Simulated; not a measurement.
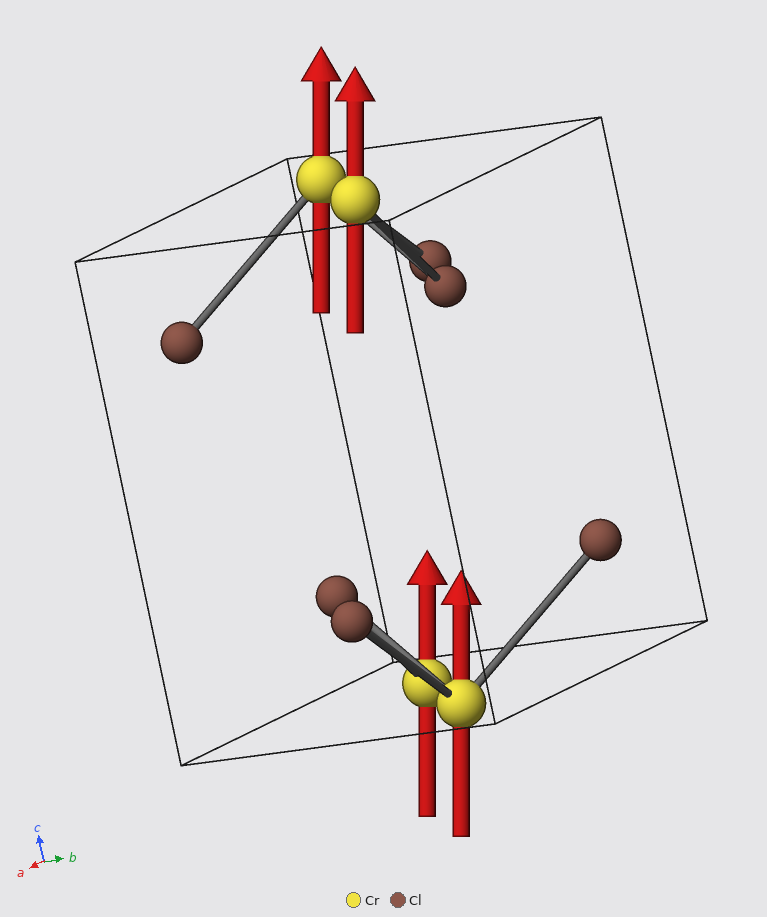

A ball-and-stick picture of a crystal structure, seen slightly off an axis. The frame is the cell (the run's own, in a reduced setting); atoms at its boundary are shown with their periodic copies. Arrows are the site magnetic moments above 0.25 μB (those induced on non-metal atoms are left out); longer means larger, and red and blue are up and down (without spin-orbit coupling the axis itself is arbitrary).

This is the state reached for CrCl3. Electronic-structure method: unnamed code, DFT PBE+D3(BJ), scalar-relativistic, plane waves, PAW. Parameters: a kinetic-energy cutoff of 420 eV, k-points about 0.21 Å⁻¹ apart, Gaussian smearing of 0.02 eV, collinear spins.

Question: Classify the order and state the moments.

Answer: Ferromagnetic (within this cell). Site moments: 2 Cr +2.7 μB. The net spin moment of the whole cell is 6.0 μB, including what lies between the atoms and on sites without an arrow.

The model was built from a structure listed in the Materials Project. Earlier steps of the study may have refined or changed the cell and positions. The program was used for an electronic-structure calculation on it.

The PBE+D3(BJ) single point behind this (8 atoms in its input) took 25 s of wall time on 2 threads of Arm Neoverse V2, with a peak memory of 0.79 GiB. Launch command: `dft run input.yaml --threads 2 --pin off --max-ram 5120MiB --backend cpu --events-out ev --progress --plain --runs-dir out`. The host was shared, and the program was a development build.
